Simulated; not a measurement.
# Ga: biaxial against axial strain, part 2 of 2

Aim: for Ga, strain the cell in the xy plane and along z independently.

DFT r2SCAN, scalar-relativistic, plane waves, PAW. The steps go on from the part before.

## 12. At p = -0.030, q = -0.015

input.yaml reads:

```yaml
crystal:
  lattice:
    - [1.4065, -3.94305, 0.0]
    - [1.4065, 3.94305, 0.0]
    - [0.0, 0.0, 3.12245]
  atoms:
    - { symbol: Ga, position: [0.867, 0.133, 0.25] }
    - { symbol: Ga, position: [0.133, 0.867, 0.75] }
basis:
  ecutwfc: 500
kpoints:
  mp_grid: { grid: [18, 18, 16] }
hamiltonian:
  xc: r2scan
scf:
  occupations: { method: gaussian, width: 0.15 }
output:
  forces: true
  stress: true
  eigenvalues: true
```

The run is started by

```sh
dft run input.yaml --threads 1 --pin off --max-ram 2560MiB --backend cpu --events-out ev --progress --plain --runs-dir out
```

Log, cut to the lines that bear on the results:

```text
Warning: RAYON_NUM_THREADS=1 ignored (pool sized by the plan → 1); use --threads N
[...]
Pseudopotentials: kind: paw
Pseudopotential: Ga, paw, valence charge 13, recommended cutoff 500 eV (meta_gga), Ga.paw
Functional definition: r2SCAN
[...]
Crystal: 2 atoms, lattice volume = 34.634 Å³
Basis set: ecut = 500 eV, 893 PW (Γ), exchange–correlation on 128×128×96 points (64 copies of the dense FFT grid, shifted against one another)
Bands: 17, of which v1, the nominal top of the filled ones, is band 13 counted from 1 (12 counted from 0)
Symmetry: 8 space group operations
Space group: Cmcm (ITA 63), of the structure as read, at distance tolerance 3.3e-5 Å
k-points: 819 of 5184
[...]
SCF iter   1: F=—  HF=-7580.318493 eV  |F-HF|=—  |Δ(HF+E_count)|=         —  Δρ=1.14e-2  dr2=1.81e-2  dr2_τ=1.96e-3  ethr=1.77e-3  ⟨swp⟩=5.0  Hψ=63792  notcnv=0
[...]
SCF iter   7: F=-7580.337843 eV  HF=-7580.337843 eV  |F-HF|=3.44e-9  |Δ(HF+E_count)|=   1.16e-7  Δρ=4.72e-6  dr2=1.39e-8  dr2_τ=4.81e-11  ethr=3.85e-10  ⟨swp⟩=5.5  Hψ=64487  notcnv=0
[...]
SCF converged after 7 iterations
Free energy (F): -7580.337843 eV
[...]
E sigma→0 (E₀):  -7580.334238 eV
Entropy (-TS):   -0.007211 eV (-3.605 meV/atom)
Fermi energy:    10.915241 eV
[...]
--- Forces (eV/Å), atoms counted from 1 ---
  atom   1  Ga     0.00000000     0.26762861     0.00000000
  atom   2  Ga     0.00000000    -0.26762861     0.00000000
[...]
--- Stress (GPa, compression-positive) ---
        0.597364       0.000000       0.000000
        0.000000       3.230277       0.000000
        0.000000       0.000000       5.686936
  P = ⅓ Tr σ = 3.1715 GPa (31.715 kbar)
--- Band table (eV; the first three rows and the last of 819) ---
  k-point 0: bands = ["-5.0410", "-5.0091", "-4.9196", "-4.9155", "-4.6513", "-4.6373", "-4.5976", "-4.5822", "-4.5723", "-4.3861", "-1.5987", "8.1897", "9.6496", "13.6693", "17.7567", "19.8142", "20.7927"]
[...]
```

It took 60 s on 1 thread of Arm Neoverse V1, shared host; peak memory 0.82 GiB.

## 13. p = -0.030, q = 0.015

input.yaml: that of step 12 with these lines changed.

```diff
@@ -4,3 +4,3 @@
     - [1.4065, 3.94305, 0.0]
-    - [0.0, 0.0, 3.12245]
+    - [0.0, 0.0, 3.21755]
   atoms:
@@ -20 +20,5 @@
   eigenvalues: true
+  write_density: true
+  write_potential: true
+  elf: true
+  volumetric_format: npy
```

The run is started by

```sh
dft run input.yaml --threads 1 --pin off --max-ram 2560MiB --backend cpu --events-out ev --progress --plain --runs-dir out
```

Log, cut to the lines that bear on the results:

```text
Warning: RAYON_NUM_THREADS=1 ignored (pool sized by the plan → 1); use --threads N
[...]
Pseudopotentials: kind: paw
Pseudopotential: Ga, paw, valence charge 13, recommended cutoff 500 eV (meta_gga), Ga.paw
Functional definition: r2SCAN
[...]
Crystal: 2 atoms, lattice volume = 35.688 Å³
Basis set: ecut = 500 eV, 909 PW (Γ), exchange–correlation on 128×128×96 points (64 copies of the dense FFT grid, shifted against one another)
Bands: 17, of which v1, the nominal top of the filled ones, is band 13 counted from 1 (12 counted from 0)
Symmetry: 8 space group operations
Space group: Cmcm (ITA 63), of the structure as read, at distance tolerance 3.3e-5 Å
k-points: 819 of 5184
[...]
SCF iter   1: F=—  HF=-7580.345656 eV  |F-HF|=—  |Δ(HF+E_count)|=         —  Δρ=1.12e-2  dr2=1.82e-2  dr2_τ=1.68e-3  ethr=1.77e-3  ⟨swp⟩=5.0  Hψ=62699  notcnv=0
[...]
SCF iter   7: F=-7580.363862 eV  HF=-7580.363862 eV  |F-HF|=1.11e-9  |Δ(HF+E_count)|=   1.34e-7  Δρ=4.47e-6  dr2=1.11e-8  dr2_τ=4.57e-11  ethr=3.85e-10  ⟨swp⟩=9.3  Hψ=100534  notcnv=0
[...]
SCF converged after 7 iterations
Free energy (F): -7580.363862 eV
[...]
E sigma→0 (E₀):  -7580.360492 eV
Entropy (-TS):   -0.006740 eV (-3.370 meV/atom)
Fermi energy:    10.409640 eV
[...]
--- Forces (eV/Å), atoms counted from 1 ---
  atom   1  Ga     0.00000000     0.21742730    -0.00000000
  atom   2  Ga    -0.00000000    -0.21742730     0.00000000
[...]
--- Stress (GPa, compression-positive) ---
       -0.518967       0.000000       0.000000
        0.000000       1.253818      -0.000000
        0.000000      -0.000000       2.267821
  P = ⅓ Tr σ = 1.0009 GPa (10.009 kbar)
--- Band table (eV; the first three rows and the last of 819) ---
  k-point 0: bands = ["-5.4176", "-5.4109", "-5.3200", "-5.3163", "-5.0525", "-5.0490", "-5.0055", "-4.9962", "-4.9734", "-4.8110", "-1.7788", "8.0195", "9.2786", "12.6005", "16.7206", "19.6117", "20.5643"]
[...]
```

It took 76 s on 1 thread of Arm Neoverse V1, shared host; peak memory 0.82 GiB.

Axes a, b and c in the maps are those of this run's conventional cell (a, b, c = 2.813, 7.886, 3.218 Å).

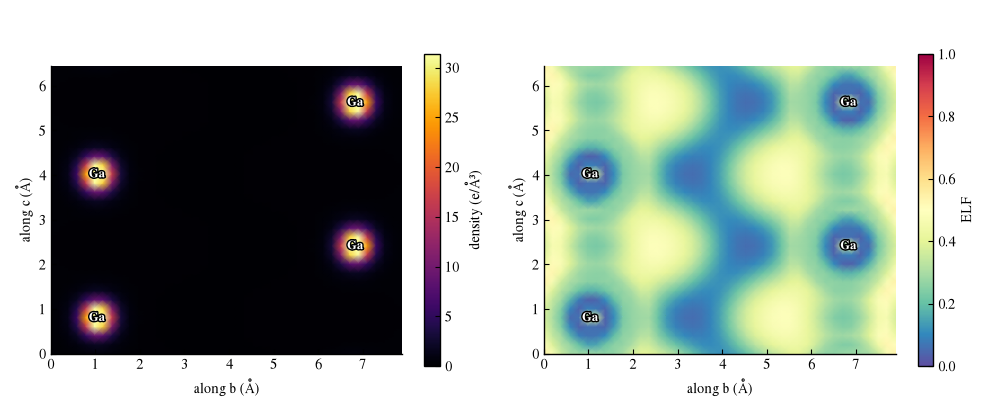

Density (left) and ELF (right) in a lattice plane of the grid's cell (edges 7.89 and 3.22 Å, at 0.000 of the third edge), which holds Ga. Only atoms in the plane are labelled; the density scale stops at 31.36 e/Å³. Both are smooth fields of the valence electrons: close to the nuclei they are not physical.

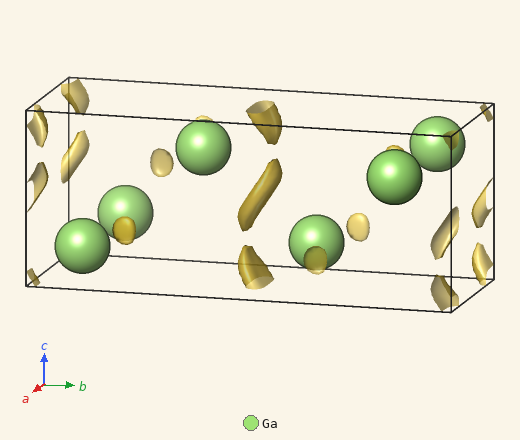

Surface of ELF = 0.48, drawn in one cell.

The highest ELF values outside the cores: 0.54 on the Ga–Ga line, 1.3 Å from Ga.

## 14. At p = -0.015, q = -0.030

input.yaml reads:

```yaml
crystal:
  lattice:
    - [1.42825, -4.004025, 0.0]
    - [1.42825, 4.004025, 0.0]
    - [0.0, 0.0, 3.0749]
  atoms:
    - { symbol: Ga, position: [0.867, 0.133, 0.25] }
    - { symbol: Ga, position: [0.133, 0.867, 0.75] }
basis:
  ecutwfc: 500
kpoints:
  mp_grid: { grid: [18, 18, 16] }
hamiltonian:
  xc: r2scan
scf:
  occupations: { method: gaussian, width: 0.15 }
output:
  forces: true
  stress: true
  eigenvalues: true
```

The run is started by

```sh
dft run input.yaml --threads 1 --pin off --max-ram 2560MiB --backend cpu --events-out ev --progress --plain --runs-dir out
```

Log, cut to the lines that bear on the results:

```text
[...]
SCF converged after 7 iterations
Free energy (F): -7580.328098 eV
[...]
E sigma→0 (E₀):  -7580.323997 eV
Entropy (-TS):   -0.008203 eV (-4.101 meV/atom)
Fermi energy:    10.704756 eV
[...]
--- Forces (eV/Å), atoms counted from 1 ---
  atom   1  Ga     0.00000000     0.27562142     0.00000000
  atom   2  Ga     0.00000000    -0.27562142     0.00000000
[...]
--- Stress (GPa, compression-positive) ---
       -0.848178       0.000000       0.000000
        0.000000       2.541323       0.000000
        0.000000       0.000000       5.228360
  P = ⅓ Tr σ = 2.3072 GPa (23.072 kbar)
--- Band table (eV; the first three rows and the last of 819) ---
  k-point 0: bands = ["-5.2321", "-5.1789", "-5.1041", "-5.0926", "-4.8609", "-4.8382", "-4.8055", "-4.7937", "-4.7865", "-4.5983", "-1.6954", "7.8465", "9.1998", "14.0670", "18.0744", "19.0533", "20.0314"]
[...]
```

Wall time 61 s (1 thread of Arm Neoverse V1, shared host); peak memory 0.83 GiB.

## 15. Point p = -0.015, q = 0.000

input.yaml: that of step 14 with these lines changed.

```diff
@@ -4,3 +4,3 @@
     - [1.42825, 4.004025, 0.0]
-    - [0.0, 0.0, 3.0749]
+    - [0.0, 0.0, 3.17]
   atoms:
```

The run is started by

```sh
dft run input.yaml --threads 1 --pin off --max-ram 2560MiB --backend cpu --events-out ev --progress --plain --runs-dir out
```

Log, cut to the lines that bear on the results:

```text
[...]
SCF converged after 7 iterations
Free energy (F): -7580.353433 eV
[...]
E sigma→0 (E₀):  -7580.349426 eV
Entropy (-TS):   -0.008014 eV (-4.007 meV/atom)
Fermi energy:    10.226496 eV
[...]
--- Forces (eV/Å), atoms counted from 1 ---
  atom   1  Ga     0.00000000     0.24800887     0.00000000
  atom   2  Ga     0.00000000    -0.24800887     0.00000000
[...]
--- Stress (GPa, compression-positive) ---
       -2.002025       0.000000       0.000000
        0.000000      -0.001262       0.000000
        0.000000       0.000000       2.246712
  P = ⅓ Tr σ = 0.0811 GPa (0.811 kbar)
--- Band table (eV; the first three rows and the last of 819) ---
  k-point 0: bands = ["-5.6103", "-5.5867", "-5.5057", "-5.4961", "-5.2641", "-5.2540", "-5.2155", "-5.2042", "-5.1936", "-5.0249", "-1.8735", "7.6761", "8.8604", "12.9514", "16.9804", "18.8552", "19.8055"]
[...]
```

It took 61 s on 1 thread of Arm Neoverse V1, shared host; peak memory 0.84 GiB.

## 16. p = -0.015, q = 0.030

input.yaml: that of step 15 with these lines changed.

```diff
@@ -4,3 +4,3 @@
     - [1.42825, 4.004025, 0.0]
-    - [0.0, 0.0, 3.17]
+    - [0.0, 0.0, 3.2651]
   atoms:
```

The run is started by

```sh
dft run input.yaml --threads 1 --pin off --max-ram 2560MiB --backend cpu --events-out ev --progress --plain --runs-dir out
```

Log, cut to the lines that bear on the results:

```text
Warning: RAYON_NUM_THREADS=1 ignored (pool sized by the plan → 1); use --threads N
[...]
Pseudopotentials: kind: paw
Pseudopotential: Ga, paw, valence charge 13, recommended cutoff 500 eV (meta_gga), Ga.paw
Functional definition: r2SCAN
[...]
Crystal: 2 atoms, lattice volume = 37.345 Å³
Basis set: ecut = 500 eV, 925 PW (Γ), exchange–correlation on 128×128×96 points (64 copies of the dense FFT grid, shifted against one another)
Bands: 17, of which v1, the nominal top of the filled ones, is band 13 counted from 1 (12 counted from 0)
Symmetry: 8 space group operations
Space group: Cmcm (ITA 63), of the structure as read, at distance tolerance 3.3e-5 Å
k-points: 819 of 5184
[...]
SCF iter   1: F=—  HF=-7580.344052 eV  |F-HF|=—  |Δ(HF+E_count)|=         —  Δρ=1.12e-2  dr2=1.85e-2  dr2_τ=1.30e-3  ethr=1.77e-3  ⟨swp⟩=5.0  Hψ=61947  notcnv=0
[...]
SCF iter   7: F=-7580.359456 eV  HF=-7580.359456 eV  |F-HF|=8.83e-10  |Δ(HF+E_count)|=   1.72e-7  Δρ=4.11e-6  dr2=8.81e-9  dr2_τ=1.27e-10  ethr=3.85e-10  ⟨swp⟩=5.6  Hψ=64171  notcnv=0
[...]
SCF converged after 7 iterations
Free energy (F): -7580.359456 eV
[...]
E sigma→0 (E₀):  -7580.355895 eV
Entropy (-TS):   -0.007122 eV (-3.561 meV/atom)
Fermi energy:    9.759119 eV
[...]
--- Forces (eV/Å), atoms counted from 1 ---
  atom   1  Ga     0.00000000     0.20382674     0.00000000
  atom   2  Ga     0.00000000    -0.20382674     0.00000000
[...]
--- Stress (GPa, compression-positive) ---
       -2.898903       0.000000       0.000000
        0.000000      -1.703838       0.000000
        0.000000       0.000000      -0.465041
  P = ⅓ Tr σ = -1.6893 GPa (-16.893 kbar)
--- Band table (eV; the first three rows and the last of 819) ---
  k-point 0: bands = ["-5.9712", "-5.9693", "-5.8875", "-5.8784", "-5.6465", "-5.6457", "-5.6040", "-5.5981", "-5.5761", "-5.4287", "-2.0422", "7.5169", "8.4996", "11.9391", "16.0072", "18.6625", "19.5869"]
[...]
```

Wall time 62 s (1 thread of Arm Neoverse V1, shared host); peak memory 0.85 GiB.

## 17. Results of the scan

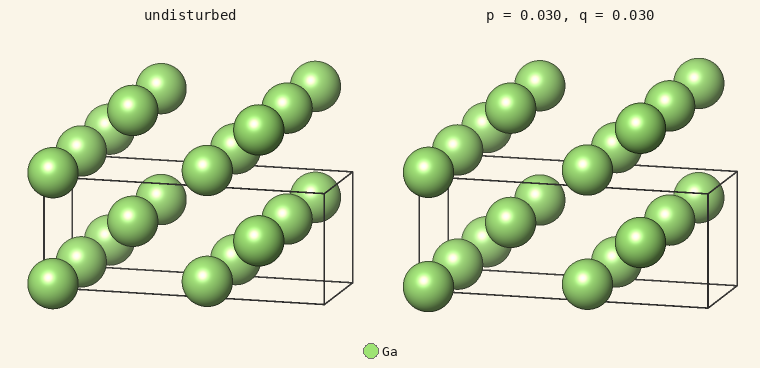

The undisturbed cell and the costliest point of the scan, at one scale, with neighbouring cells.

Energy above the undisturbed cell in meV/atom; points alike by symmetry are filled in, and a dash was not computed:

| p \ q | -0.030 | -0.015 | 0.000 | 0.015 | 0.030 |
| --- | --- | --- | --- | --- | --- |
| -0.030 | 12.4 | 1.5 | -6.4 | -11.5 | -14.0 |
| -0.015 | 6.4 | – | -6.3 | – | -9.3 |
| 0.000 | 6.7 | – | 0.0 | – | 1.8 |
| 0.015 | – | – | – | – | – |
| 0.030 | 23.0 | – | 27.4 | – | 37.8 |

Pressure in GPa:

```
 p \ q  -0.030  -0.015  0.000  0.015  0.030
-0.030     4.5     3.2    2.0    1.0    0.1
-0.015     2.3       –    0.1      –   -1.7
 0.000     0.4       –   -1.5      –   -3.1
 0.015       –       –      –      –      –
 0.030    -2.5       –   -4.0      –   -5.1
```

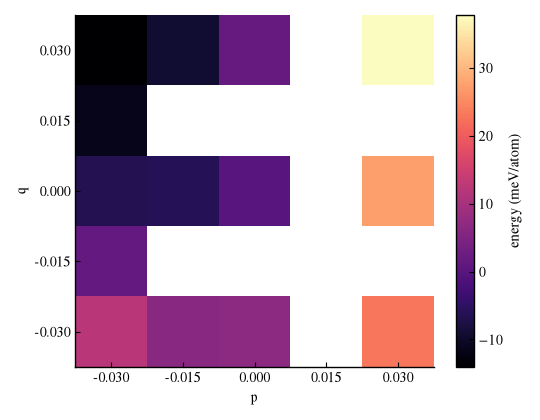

The energy map; blank cells were not computed.

## 18. Outcome

What follows sums up all 2 parts.

| quantity | value |
| --- | --- |
| highest point | 37.8 meV/atom at (p, q) = (0.030, 0.030) |
| lowest point away from the origin | -14.0 meV/atom at (-0.030, 0.030) |

What this shows: Of the points run, the lowest is (-0.030, 0.030), 14.0 meV/atom below the undisturbed cell, which was taken as given and not relaxed at this level. At |p| = |q| = 0.030, points where p and q have the same sign cost 25.1 meV/atom on average, those of opposite sign 4.5: stretching in the plane is cheaper with a contraction along z.
